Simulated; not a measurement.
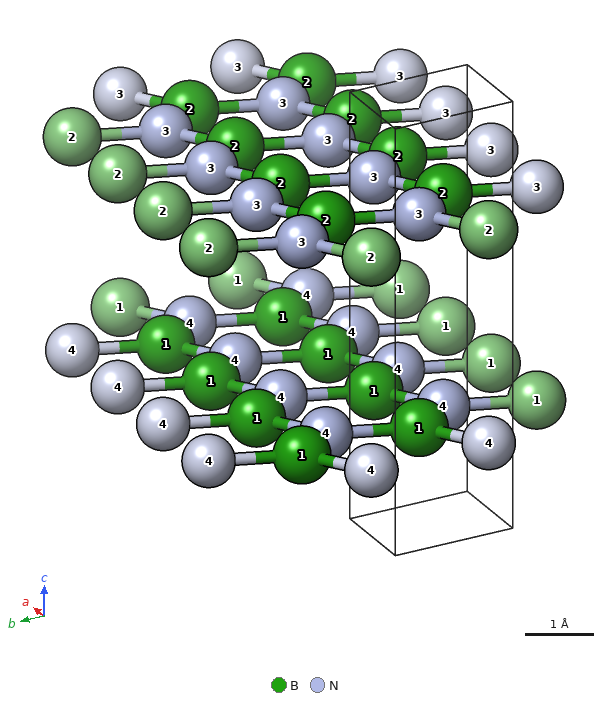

*The structure as given in the input (ball-and-stick view of the cell of the calculation, repeated 4 × 2 × 1, seen at an oblique angle; neighbours outside the cell are drawn fainter; atoms are numbered from 1 in the order of the input).*

Near neighbours in the crystal (not all of them lie inside the picture): B has 3 N at 1.43 Å; N has 3 B at 1.43 Å.

**Single-point calculation of BN**

System: BN (P6₃/mmc, 4 atoms in the cell).
Method: DFT, LDA, all-electron LAPW, scalar-relativistic; levels at fixed fractional wave vectors of a strained or displaced cell, no spin polarisation.

The structure derives from an entry of the Crystallography Open Database. It belongs to a series of runs on one base structure; here: all lengths changed by -0.5 %. Figures and captions count atoms from 1; the log counts them from 0 in places.

## The input
```yaml
crystal:
  lattice:
    - [2.47649602047, 0.0, 0.0]
    - [-1.23824801024, 2.1447084661, 0.0]
    - [0.0, 0.0, 6.46184817078]
  atoms:
    - { symbol: B, position: [0.333333333333, 0.666666666667, 0.25] }
    - { symbol: B, position: [0.666666666667, 0.333333333333, 0.75] }
    - { symbol: "N", position: [0.333333333333, 0.666666666667, 0.75] }
    - { symbol: "N", position: [0.666666666667, 0.333333333333, 0.25] }
kpoints:
  mp_grid: { grid: [10, 10, 4] }
scf:
  occupations: { method: fixed }
  convergence: { dr2_threshold: 1.0e-10 }
hamiltonian:
  xc: lda
  pseudopotentials: { kind: all_electron, lapw: { basis_error: 0.0005 } }
output:
  forces: true
  stress: true
  eigenstates:
    kpoints:
      - [0.0, 0.0, 0.0]
      - [0.5, -0.5, 0.0]
      - [0.0, 0.5, 0.0]
      - [0.5, 0.0, 0.0]
      - [-0.625, 0.3125, 0.0]
      - [-0.3125, -0.3125, 0.0]
      - [-0.3125, 0.625, 0.0]
      - [0.0, 0.0, -0.5]
      - [-0.5, 0.0, -0.5]
      - [-0.5, 0.5, -0.5]
      - [0.0, -0.5, -0.5]
  eigenvalues: true
```

Run on 2 threads of Arm Neoverse V1, 24 GiB of memory available, shared host.

Launched with:
```bash
dft run input.yaml --threads 2 --pin off --max-ram 6144MiB --backend cpu --events-out ev --progress --plain --runs-dir out
```

## What the program printed
```
LAPW: plane waves up to 12.411 Å⁻¹, error target 5.0e-4 eV per atom; small_component_spin mean_spin; B in spheres of 0.679 Å, 5 of its electrons in bands, Dirac shells []; N in spheres of 0.751 Å, 7 of its electrons in bands, Dirac shells [] (how accurate: hamiltonian.pseudopotentials.lapw.basis_error, Limitations)
Engine: dft, aarch64-unknown-linux-gnu
Pseudopotentials: kind: all_electron
Pseudopotential: B, LAPW, valence charge 5, lapw/all_electron/scalar/gaussian/B, Koelling and Harmon's equation, gaussian nucleus
Pseudopotential: N, LAPW, valence charge 7, lapw/all_electron/scalar/gaussian/N, Koelling and Harmon's equation, gaussian nucleus
Functional definition: SPW92
  exchange = slater_x
  correlation = pw_c
davidson cushion auto → on  (no smearing: the cushion is to keep the highest requested band from converging to the state above it; pin scf.eigensolver.cushion to override)
Crystal: 4 atoms, lattice volume = 34.321 Å³
Basis set: ecut = 586.8207652496194 eV, 1093 PW (Γ), exchange–correlation at level 2
Bands: 16, of which v1, the nominal top of the filled ones, is band 12 counted from 1 (11 counted from 0)
Symmetry: 24 space group operations
Space group: P63/mmc (ITA 194), of the structure as read, at distance tolerance 3.2e-5 Å
k-points: 42 of 400
Non-local potential: B, projectors of the file, none
Non-local potential: N, projectors of the file, none
Initial density: superposition of atomic densities (chi_scale 0.1, normalization cell, long waves kept (reshape's long-wave potential 0.00 eV rms))
Initial wavefunctions: plane waves of lowest kinetic energy (no species holds an atomic orbital)
Functional: x = slater, c = lda
iter 1 solved again at ethr=3.77e-2 eV; its pass at ethr=1.00e-1 eV (dr2=9.04e0 eV) is discarded
SCF iter   1: F=—  HF=-4309.668786 eV  |F-HF|=—  |Δ(HF+E_count)|=         —  Δρ=1.65e-1  dr2=9.05e0  ethr=3.77e-2  ⟨swp⟩=2.1  Hψ=4818  notcnv=0
preconditioner: auto → none  [insulator: Δε(μ)=6.171 eV  Ē_g=17.525 eV  n_scr=4 (ndim 8)  ℏωp=25.4 eV  f_vac=0.000  ε∞_Penn≈3.1]
iter 2 solved again at ethr=3.22e-3 eV; its pass at ethr=3.77e-2 eV (dr2=7.74e-1 eV) is discarded
SCF iter   2: F=—  HF=-4306.088332 eV  |F-HF|=—  |Δ(HF+E_count)|=    3.58e0  Δρ=6.19e-2  dr2=7.76e-1  ethr=3.22e-3  ⟨swp⟩=2.1  Hψ=3652  notcnv=0  defer=1
SCF iter   3: F=—  HF=-4305.699964 eV  |F-HF|=—  |Δ(HF+E_count)|=   3.88e-1  Δρ=2.32e-2  dr2=1.22e-1  ethr=3.22e-3  ⟨swp⟩=3.0  Hψ=1965  notcnv=0
SCF iter   4: F=—  HF=-4305.657051 eV  |F-HF|=—  |Δ(HF+E_count)|=         —  Δρ=5.22e-3  dr2=4.69e-3  ethr=5.08e-4  ⟨swp⟩=3.0  Hψ=2059  notcnv=0
the basis was enlarged: its passes take 56.0 KiB over the memory plan, 2 of 2 planned eigensolver slots
SCF iter   5: F=—  HF=-4305.655975 eV  |F-HF|=—  |Δ(HF+E_count)|=   1.08e-3  Δρ=5.72e-4  dr2=4.71e-5  ethr=1.95e-5  ⟨swp⟩=3.0  Hψ=1852  notcnv=0
SCF iter   6: F=—  HF=-4305.655972 eV  |F-HF|=—  |Δ(HF+E_count)|=   3.64e-6  Δρ=4.33e-5  dr2=2.14e-7  ethr=1.96e-7  ⟨swp⟩=3.4  Hψ=2025  notcnv=0
SCF iter   7: F=—  HF=-4305.655972 eV  |F-HF|=—  |Δ(HF+E_count)|=   2.68e-8  Δρ=2.03e-6  dr2=1.56e-9  ethr=8.90e-10  ⟨swp⟩=3.2  Hψ=1887  notcnv=0
SCF iter   8: F=-4305.655972 eV  HF=-4305.655972 eV  |F-HF|=4.55e-12  |Δ(HF+E_count)|=  3.96e-10  Δρ=1.32e-7  dr2=2.95e-12  ethr=6.52e-12  ⟨swp⟩=3.5  Hψ=2214  notcnv=0
SCF 1 converged in 8 iterations: F = -4305.655972 eV  dr2 = 2.95e-12
NSCF: frozen V_eff on 11 k-points
SCF converged after 8 iterations
Free energy (F): -4305.655972 eV
Harris-Foulkes:  -4305.655972 eV  (|F-HF|=4.55e-12)
Internal energy: -4305.655972 eV  (E = F + TS)
E sigma→0 (E₀):  -4305.655972 eV
Fermi energy:    5.206872 eV
--- Per-component energies (eV) ---
  E_band       = -2151.368430
  E_kinetic    = 4284.302823
  E_xc         = -565.848367
  E_electrostatic = -8024.110428  (all electrons and nuclei)
  E_smearing   = -0.000000  (= −TS)
  E_closure    = -0.000000  (closes the sum)
  E_atoms      = -4267.027354  (free atoms, spherical and without spin; not in F)
  Σ components = -4305.655972   (vs F -4305.655972, Δ=0.00e0)
  Basis errors (estimates in eV, not in F): energy 3.0e-4 per atom: plane waves 2.8e-4 (1.8e-4 summed), levels above the bands 0.0e0, relativity 1.2e-8, radial functions 1.4e-5, core shells 0.0e0; eigenvalues (radial functions only) 2.1e-6; not estimated: angular momenta, meshes, grids; target (lapw.basis_error) 5.0e-4; muffin-tin radii B 0.679 Å, N 0.751 Å
--- Forces (eV/Å), atoms counted from 1 ---
  atom   1  B     -0.00000000     0.00000000     0.00000000
  atom   2  B      0.00000000    -0.00000000     0.00000000
  atom   3  N     -0.00000000     0.00000000     0.00000000
  atom   4  N      0.00000000    -0.00000000     0.00000000
  max |Σ_I F_I| component: 7.40e-17 eV/Å
--- Stress (GPa, compression-positive) ---
        6.076996      -0.000000       0.000000
        0.000000       6.076996       0.000000
        0.000000       0.000000       0.162990
  P = ⅓ Tr σ = 4.1057 GPa (41.057 kbar)
--- Band table (eV; the first three rows and the last of 42) ---
  k-point 0: bands = ["-365.7104", "-365.7104", "-164.1533", "-164.1533", "-12.6704", "-12.2898", "-1.4686", "1.0170", "3.8458", "3.8458", "3.8924", "3.8924", "10.2859", "15.6361", "16.8563", "16.8563"]
  k-point 1: bands = ["-365.7104", "-365.7104", "-164.1533", "-164.1533", "-12.6184", "-12.3496", "-1.1690", "0.5584", "3.8526", "3.8526", "3.8855", "3.8855", "11.0689", "14.7770", "16.8780", "16.8780"]
  k-point 2: bands = ["-365.7104", "-365.7104", "-164.1533", "-164.1533", "-12.4879", "-12.4879", "-0.3784", "-0.3784", "3.8690", "3.8690", "3.8690", "3.8690", "12.8908", "12.8908", "16.9313", "16.9313"]
  k-point 41: bands = ["-365.7104", "-365.7104", "-164.1531", "-164.1531", "-8.7649", "-8.7649", "-3.0089", "-3.0089", "-1.6604", "-1.6604", "4.9413", "4.9413", "9.8781", "9.8781", "17.0203", "17.0203"]
```

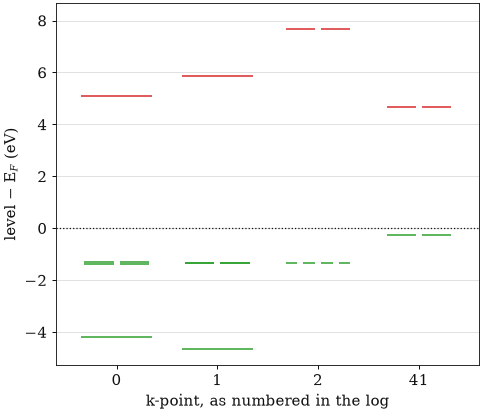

*Kohn–Sham levels near the Fermi level (dotted) at the few k-points that the log prints; levels within 0.02 eV of each other stand side by side.*

Among these points the highest filled and lowest empty levels are 4.94 eV apart; the gap on the full mesh, 4.03 eV, has an edge at a point that isn't printed.

## Results in brief

- outcome: converged
- space group (tolerance 0.01 Å): P6₃/mmc (194)
- electrons in bands (core shells apart): 24
- free energy: −4305.6560 eV
- Fermi energy: 5.207 eV
- gap on the k-point mesh: 4.03 eV
- pressure: 4.11 GPa
- largest force (length of the vector): under 0.001 eV/Å
- wall time: 10 s (CPU time 20 s)
- peak memory: 0.42 GiB
